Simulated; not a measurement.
# A hop: V_O in Sr₂SnO₄

An O vacancy in Sr₂SnO₄ (Cmce), in a supercell of 56 atoms with charge +2. A path for an O atom between two relaxed sites was found by the nudged elastic band method with five images, the highest of which climbs to the saddle (PBEsol). Points are images; the line only guides the eye.

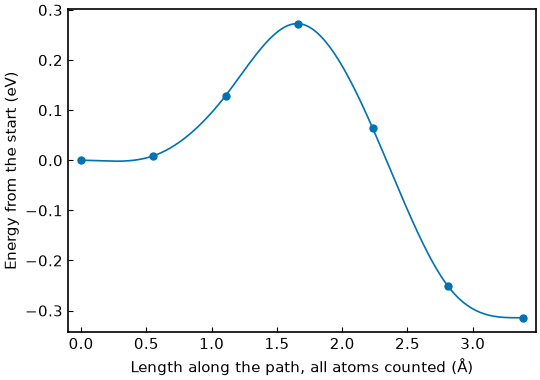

The barrier is 0.27 eV forwards and 0.59 eV back; the end lies 0.31 eV below the start. At the highest image the moving O atom is 1.96 Å from its nearest neighbour, a Sn atom, against 1.99 Å at the start. With an assumed attempt frequency of 10¹³ per second, that means about 3.7 × 10⁹ hops per second at 400 K. Charged cells stand in a uniform background. The host's structure is taken as given; whether Sr₂SnO₄ has it at room conditions isn't tested.

Unless a measurement is named, the values are calculated.

Measured cost: 7 min on 16 threads of Arm Neoverse N1, shared host (nudged elastic band, PBEsol, Sr16Sn8O31, 55 atoms, charge +2, k-mesh 1×1×1, cutoff 420 eV).
